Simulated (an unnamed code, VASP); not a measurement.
## C in two plane-wave programs

Wanted: the spread between two codes on one cell, functional and k mesh. The cell is taken from a series of runs on this material, whose earlier steps may have relaxed or scaled it; both programs get it as it stands.

Method: plane waves, with VASP 6.6.1 beside it; single point at PBEsol and single point at LDA, in the unnamed code.

## (1) The starting structure

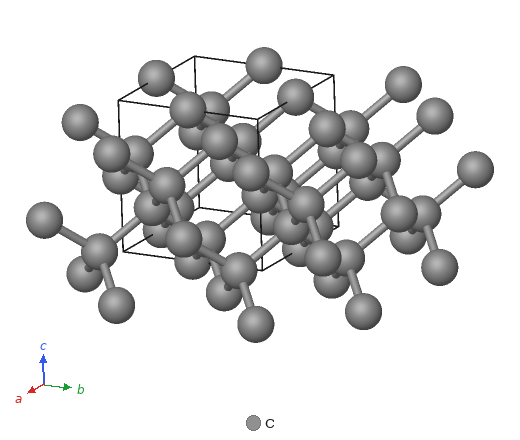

The cell as given, slightly off an axis (carbon grey). 2×2×1 cells are drawn. This picture shows the conventional cell, with its axes. Some periodic images of atoms are drawn too.

Coordinates:

```xyz
2
Lattice="0.0000 1.7872 1.7872 1.7872 0.0000 1.7872 1.7872 1.7872 0.0000" Properties=species:S:1:pos:R:3 pbc="T T T"
C     0.0000    0.0000    0.0000
C     0.8936    0.8936    0.8936
```

## (2) VASP: single point, PBEsol

With cell and atoms fixed, the geometry can't cause a difference; cores, projectors, grids and the points listed under the comparison can.

Lines of VASP's logs that name or quote its potential files are left out.

Input file INCAR:

```
SYSTEM = C
PREC = Accurate
ENCUT = 670
EDIFF = 1E-06
NELM = 100
ISMEAR = 0
SIGMA = 0.03
LREAL = .FALSE.
ALGO = Normal
GGA = PS
NBANDS = 10
LORBIT = 11
LWAVE = .FALSE.
LCHARG = .FALSE.
KPAR = 2
ISIF = 2
```

Input file POSCAR:

```
C
1.0
    0.0000000000      1.7871935700      1.7871935700
    1.7871935700      0.0000000000      1.7871935700
    1.7871935700      1.7871935700      0.0000000000
C
2
Direct
    0.0000000000      0.0000000000      0.0000000000
    0.2500000000      0.2500000000      0.2500000000
```

Input file KPOINTS:

```
Automatic mesh
0
Gamma
10 10 10
0 0 0
```

The projector-augmented-wave data sets are C_GW (PBE family, release 64).

Started as:

```bash
$ mpirun -np 2 vasp_std
```

Numbers of over 12 decimals in the logs are rounded to 6 here.

Output:

```text
[banner, memory and clock lines left out]
running    2 mpi-ranks, on    1 nodes
 distrk:  each k-point on    1 cores,    2 groups
 distr:  one band on    1 cores,    1 groups

 POSCAR found type information on POSCAR C
 POSCAR found :  1 types and       2 ions
|                                                                             |
|               ----> ADVICE to this user running VASP <----                  |
|                                                                             |
|     You enforced a specific xc type in the INCAR file but a different       |
|     [... a line on the potential file left out ...]
|     I HOPE YOU KNOW WHAT YOU ARE DOING!                                     |
|                                                                             |

 LDA part: xc-table for (Slater+PW92), standard interpolation
 POSCAR, INCAR and KPOINTS ok, starting setup
 FFT: planning ... GRIDC
 FFT: planning ... GRID_SOFT
 FFT: planning ... GRID
 WAVECAR not read
 entering main loop
       N       E                     dE             d eps       ncg     rms          rms(c)
DAV:   1     0.315433264251E+02    0.31543E+02   -0.56784E+03   940   0.101E+03
DAV:   2    -0.185083323362E+02   -0.50052E+02   -0.46758E+02  1200   0.263E+02
DAV:   3    -0.199314757566E+02   -0.14231E+01   -0.14176E+01  1228   0.370E+01
DAV:   4    -0.199393813056E+02   -0.79055E-02   -0.79028E-02  1098   0.252E+00
DAV:   5    -0.199394306618E+02   -0.49356E-04   -0.49355E-04  1204   0.194E-01    0.464E+00
DAV:   6    -0.194488944500E+02    0.49054E+00   -0.26304E-01  1344   0.505E+00    0.252E+00
DAV:   7    -0.192755545973E+02    0.17334E+00   -0.30161E-01  1390   0.513E+00    0.336E-01
DAV:   8    -0.192758075005E+02   -0.25290E-03   -0.51696E-03  1036   0.891E-01    0.342E-02
DAV:   9    -0.192758342831E+02   -0.26783E-04   -0.26719E-05  1298   0.743E-02    0.152E-02
DAV:  10    -0.192758413983E+02   -0.71153E-05   -0.40131E-06  1048   0.215E-02    0.144E-03
DAV:  11    -0.192758413936E+02    0.47588E-08   -0.67107E-08   616   0.325E-03
   1 F= -.19275841E+02 E0= -.19275841E+02  d E =-.903740E-26
```

OUTCAR, selected parts (step 2):

```text
ion  position               nearest neighbor table
   1  0.000  0.000  0.000-   2 1.55   2 1.55   2 1.55   2 1.55
   2  0.250  0.250  0.250-   1 1.55   1 1.55   1 1.55   1 1.55

  LATTYP: Found a face centered cubic cell.
 ALAT       =     3.5743871400

 Subroutine GETGRP returns: Found 48 space group operations
 (whereof 24 operations were pure point group operations)

The static configuration has the point symmetry T_d .
 The point group associated with its full space group is O_h .

 Found     47 irreducible k-points:

   k-points           NKPTS =     47   k-points in BZ     NKDIM =     47   number of bands    NBANDS=     10

   dimension x,y,z NGX =    24 NGY =   24 NGZ =   24
   dimension x,y,z NGXF=    48 NGYF=   48 NGZF=   48

   ENCUT  =  670.0 eV  49.24 Ry    7.02 a.u.   5.33  5.33  5.33*2*pi/ulx,y,z

   NELECT =       8.0000    total number of electrons

 k-points in reciprocal lattice and weights: Automatic mesh
   0.00000000  0.00000000  0.00000000       0.001
   0.10000000  0.00000000  0.00000000       0.008
   0.20000000  0.00000000  0.00000000       0.008
   0.30000000  0.00000000  0.00000000       0.008
   0.40000000  0.00000000  0.00000000       0.008
   0.50000000  0.00000000  0.00000000       0.004
   0.10000000  0.10000000  0.00000000       0.006
   0.20000000  0.10000000  0.00000000       0.024
   0.30000000  0.10000000  0.00000000       0.024
[...]
-0.30000000  0.40000000  0.20000000       0.024
  -0.30000000  0.50000000  0.20000000       0.012

 average (electrostatic) potential at core
       1 -45.6190       2 -45.6190

 E-fermi :   9.8566

 k-point     1 :       0.0000    0.0000    0.0000
  band No.  band energies     occupation
      1     -11.7873      2.00000
      2       9.6443      2.00000
      3       9.6443      2.00000
      4       9.6443      2.00000
      5      15.1689      0.00000
      6      15.1689      0.00000
      7      15.1689      0.00000
      8      22.8651      0.00000
      9      28.5268      0.00000
    ...

 k-point     2 :       0.1000    0.0000    0.0000
  band No.  band energies     occupation
      1     -11.5112      2.00000
      2       7.9654      2.00000
      3       9.1970      2.00000
      4       9.1970      2.00000
      5      15.7553      0.00000
      6      15.7553      0.00000
      7      16.1084      0.00000
      8      23.0946      0.00000
      9      28.9795      0.00000
    ...

 k-point     3 :       0.2000    0.0000    0.0000
  band No.  band energies     occupation
      1     -10.6881      2.00000
      2       4.7601      2.00000
      3       8.3212      2.00000
      4       8.3212      2.00000
      5      16.8810      0.00000
      6      16.8810      0.00000
      7      17.3014      0.00000
      8      23.7264      0.00000
      9      29.7623      0.00000
    ...

  Total       -0.5391956     -0.5391956     -0.5391956     -0.0000000      0.0000000      0.0000000
  in kB      -75.6679804    -75.6679804    -75.6679804     -0.0000000      0.0000000      0.0000000
  external PRESSURE =     -75.6679804 kB  Pullay stress =       0.0000000 kB

  energy-cutoff  :      670.00
  volume of cell :       11.42
      direct lattice vectors                 reciprocal lattice vectors
     0.000000000  1.787193570  1.787193570    -0.279768240  0.279768240  0.279768240
     1.787193570  0.000000000  1.787193570     0.279768240 -0.279768240  0.279768240
     1.787193570  1.787193570  0.000000000     0.279768240  0.279768240 -0.279768240

 POSITION                                       TOTAL-FORCE (eV/Angst)
 -----------------------------------------------------------------------------------
      0.00000      0.00000      0.00000         0.000000      0.000000     -0.000000
      0.89360      0.89360      0.89360        -0.000000     -0.000000      0.000000
 -----------------------------------------------------------------------------------
    total drift:                               -0.000000      0.000000      0.000000

  FREE ENERGIE OF THE ION-ELECTRON SYSTEM (eV)
  ---------------------------------------------------
  free  energy   TOTEN  =       -19.2758413936 eV

  energy  without entropy=      -19.2758413936  energy(sigma->0) =      -19.27584139

 total charge
# of ion       s       p       d       tot
------------------------------------------
    1        0.792   1.692   0.000   2.484
    2        0.792   1.692   0.000   2.484
--------------------------------------------------
tot          1.584   3.384   0.000   4.969

[... 3 further parts left out ...]
```

The run ends at a pressure of -7.57 GPa.

## (3) the unnamed code: single point, PBEsol

The unnamed code runs on its default PAW (the set named soft_2) files.

The same cell, functional, mesh and smearing now go to the unnamed code, which takes its cutoff from its data sets.

Input file input.yaml:

```yaml
crystal:
  lattice:
    - [0.0, 1.78719357, 1.78719357]
    - [1.78719357, 0.0, 1.78719357]
    - [1.78719357, 1.78719357, 0.0]
  atoms:
    - { symbol: C, position: [0.0, 0.0, 0.0] }
    - { symbol: C, position: [0.25, 0.25, 0.25] }
hamiltonian:
  xc: pbesol
  pseudopotentials: { kind: paw }
kpoints:
  mp_grid: { grid: [10, 10, 10] }
scf:
  occupations: { method: gaussian, width: 0.03 }
  n_extra_bands: 4
output:
  forces: true
  stress: true
  eigenvalues: true
  write_density: true
  write_potential: true
  elf: true
  volumetric_format: npy
```

Started as:

```bash
$ dft run input.yaml --threads 2 --pin off --max-ram 4608MiB --backend cpu --events-out ev --progress --plain --runs-dir out
```

Output:

```text
scf.n_extra_bands = 4 over 4 filled bands (N_el = 8.0): the run solves 8 bands
Engine: dft, aarch64-unknown-linux-gnu
Pseudopotentials: kind: paw
Pseudopotential: C, paw, valence charge 4, recommended cutoff 420 eV (normal), C.paw
Functional definition: PBEsol
  exchange = pbesol_x
  correlation = pbesol_c
Crystal: 2 atoms, lattice volume = 11.417 Å³
Basis set: ecut = 420 eV, 229 PW (Γ), exchange–correlation on 36×36×36 points (8 copies of the dense FFT grid, shifted against one another)
Bands: 8, of which v1, the nominal top of the filled ones, is band 4 counted from 1 (3 counted from 0)
Symmetry: 48 space group operations
Space group: Fd-3m (ITA 227), of the structure as read, at distance tolerance 2.3e-5 Å
k-points: 47 of 1000
Non-local potential: C, projectors of the file, l = 0: 2, l = 1: 2, l = 2: 1
PAW form: soft (Blöchl's): semilocal exchange-correlation on the pseudo side does not see the compensation charge
PAW frozen core: C, regenerated for the run's functional, and the local potential with it (the file was generated under x = pbe(κ = 0.804, μ = 0.219515), c = pbe(β = 0.066725))
PAW one-centre angular grid: C, 110 points (default); XC on 64 Gauss nodes
Initial density: superposition of atomic densities (neutral atoms: chi_scale 0, normalization atom), corrected by the library's trained network
Initial wavefunctions: pseudopotential atomic-orbital guess
Functional: x = pbesol(κ = 0.804, μ = 0.123457), c = pbesol(β = 0.046)
SCF iter   1: F=—  HF=-493.331831 eV  |F-HF|=—  |Δ(HF+E_count)|=         —  Δρ=5.11e-3  dr2=2.47e-3  ethr=1.77e-3  ⟨swp⟩=5.0  Hψ=2455  notcnv=0
preconditioner: auto → none  [insulator: Δε(μ)=4.002 eV  Ē_g=19.486 eV  σ=0.030 eV  W_gap=1.00  n_scr=0 (ndim 8)  ℏωp=31.1 eV  f_vac=0.000  D(μ)=0.00/eV (n_scr^D=0)  ε∞_Penn≈3.5]
SCF iter   2: F=—  HF=-493.331215 eV  |F-HF|=—  |Δ(HF+E_count)|=   6.16e-4  Δρ=2.05e-3  dr2=3.92e-4  ethr=3.09e-5  ⟨swp⟩=1.3  Hψ=782  notcnv=0
SCF iter   3: F=—  HF=-493.331149 eV  |F-HF|=—  |Δ(HF+E_count)|=   6.61e-5  Δρ=2.02e-4  dr2=2.42e-6  ethr=4.90e-6  ⟨swp⟩=2.0  Hψ=564  notcnv=0
SCF iter   4: F=—  HF=-493.331149 eV  |F-HF|=—  |Δ(HF+E_count)|=   6.23e-7  Δρ=3.27e-5  dr2=7.96e-8  ethr=3.03e-8  ⟨swp⟩=2.0  Hψ=564  notcnv=0
iter 5 did not close the SCF: its close was put off for the readings that it lacked (scf_convergence_deferred on its scf_iter line)
SCF iter   5: F=-493.331149 eV  HF=-493.331149 eV  |F-HF|=2.49e-10  |Δ(HF+E_count)|=   3.10e-8  Δρ=3.73e-6  dr2=6.89e-10  ethr=9.95e-10  ⟨swp⟩=2.1  Hψ=568  notcnv=0
SCF iter   6: F=-493.331149 eV  HF=-493.331149 eV  |F-HF|=0.00e0  |Δ(HF+E_count)|=  1.50e-10  Δρ=4.25e-8  dr2=3.93e-14  ethr=8.61e-12  ⟨swp⟩=3.9  Hψ=1644  notcnv=0
SCF 1 converged in 6 iterations: F = -493.331149 eV  dr2 = 3.93e-14
  greatest PAW one-centre occupation: 0.640 electrons in one spin orbital (limit 2), on the C atom at site 1 (counted from 0), in its partial waves of l = 0
SCF converged after 6 iterations
Free energy (F): -493.331149 eV
Harris-Foulkes:  -493.331149 eV  (|F-HF|=0.00e0)
Internal energy: -493.331149 eV  (E = F + TS)
E sigma→0 (E₀):  -493.331149 eV
Fermi energy:    15.188312 eV
--- Per-component energies (eV) ---
  E_band       = 33.671373
  E_kinetic    = 183.472093
  E_local      = -122.095994  (includes V_loc(G=0)·N_el)
  E_nonlocal   = 53.291331
  E_hartree    = 26.394293
  E_xc         = -96.601305
  E_vxc        = -120.281125  (∫ρ·V_xc dr)
  E_paw        = -190.616862  (= ΣΔE_a)
  E_vpaw       = -13.503539  (= ΣTr[D̂ρ^β])
  E_aug_tail   = 0.000019  (compensation charges beyond the density's cutoff)
  E_ewald      = -347.216926
  E_core_change = 0.042201  (= ΣΔE_core)
  E_smearing   = -0.000000  (= −TS)
  E_closure    = 0.000000  (closes the sum)
  Σ components = -493.331149   (vs F -493.331149, Δ=0.00e0)
--- Forces (eV/Å), atoms counted from 1 ---
  atom   1  C      0.00000000    -0.00000000    -0.00000000
  atom   2  C      0.00000000     0.00000000     0.00000000
  max |Σ_I F_I| component: 1.30e-16 eV/Å
--- Stress (GPa, compression-positive) ---
       -7.562310       0.000000      -0.000000
        0.000000      -7.562310       0.000000
       -0.000000      -0.000000      -7.562310
  P = ⅓ Tr σ = -7.5623 GPa (-75.623 kbar)
--- Band table (eV; the first three rows and the last of 47) ---
  k-point 0: bands = ["-8.2611", "13.1749", "13.1749", "13.1749", "18.6970", "18.6970", "18.6970", "26.3418"]
  k-point 1: bands = ["-7.9848", "11.4951", "12.7247", "12.7247", "19.2826", "19.2826", "19.6346", "26.5730"]
  k-point 2: bands = ["-7.1610", "8.2906", "11.8489", "11.8489", "20.4070", "20.4070", "20.8218", "27.2122"]
  k-point 46: bands = ["1.1467", "1.1467", "5.0176", "5.0176", "22.3829", "22.3829", "26.5323", "26.5323"]
```

The job ended after 0.3 s (2 threads of Arm Neoverse V2, shared host; peak memory 0.22 GiB).

The column dr2 measures how far the density is from self-consistency, as an energy; F and HF (Harris–Foulkes) agree once it is small.

The run ends at a pressure of -7.56 GPa.

## (4) Comparison

Known differences besides the PAW data sets themselves: the cutoff is 420 eV in the unnamed code and 670 eV in VASP; the unnamed code makes its cores anew for this functional, VASP keeps those of its PBE data sets; VASP leaves aspherical gradient terms in its spheres out (LASPH is not set), the unnamed code keeps them. Total energies have different zeros and are not compared.

Both answers:

```
              quantity  unnamed  VASP  difference
        pressure (GPa)   -7.56  -7.57        0.00
gap on the k mesh (eV)   4.027  4.027       0.000
```

The unnamed code's pressure holds a Pulay correction of 1.02 GPa; VASP's holds none.

## (5) Looking for the cause

How far does this hang on the set-up? Further runs change one program's set-up at a time, as the table lists.

| run | difference in gap on the k mesh (eV) |
| --- | --- |
| as above | 3.7e-4 |
| VASP with the data sets C_h and a cutoff of 1190 eV | 0.0016 |

(Continued in part 2 of 2.)

[Lines on the potential files, build, host, timing and source positions are cut from VASP's logs without a mark.]

[Logs are printed without paths, hosts, clocks, repeated set-up lines and the standing remarks that a program may print on its own settings, such as how far it seeks lower states.]

[Hosts, paths, dates, database ids (printed as entryN), source tags and the programs' standing remarks are cut or masked in the printed files.]
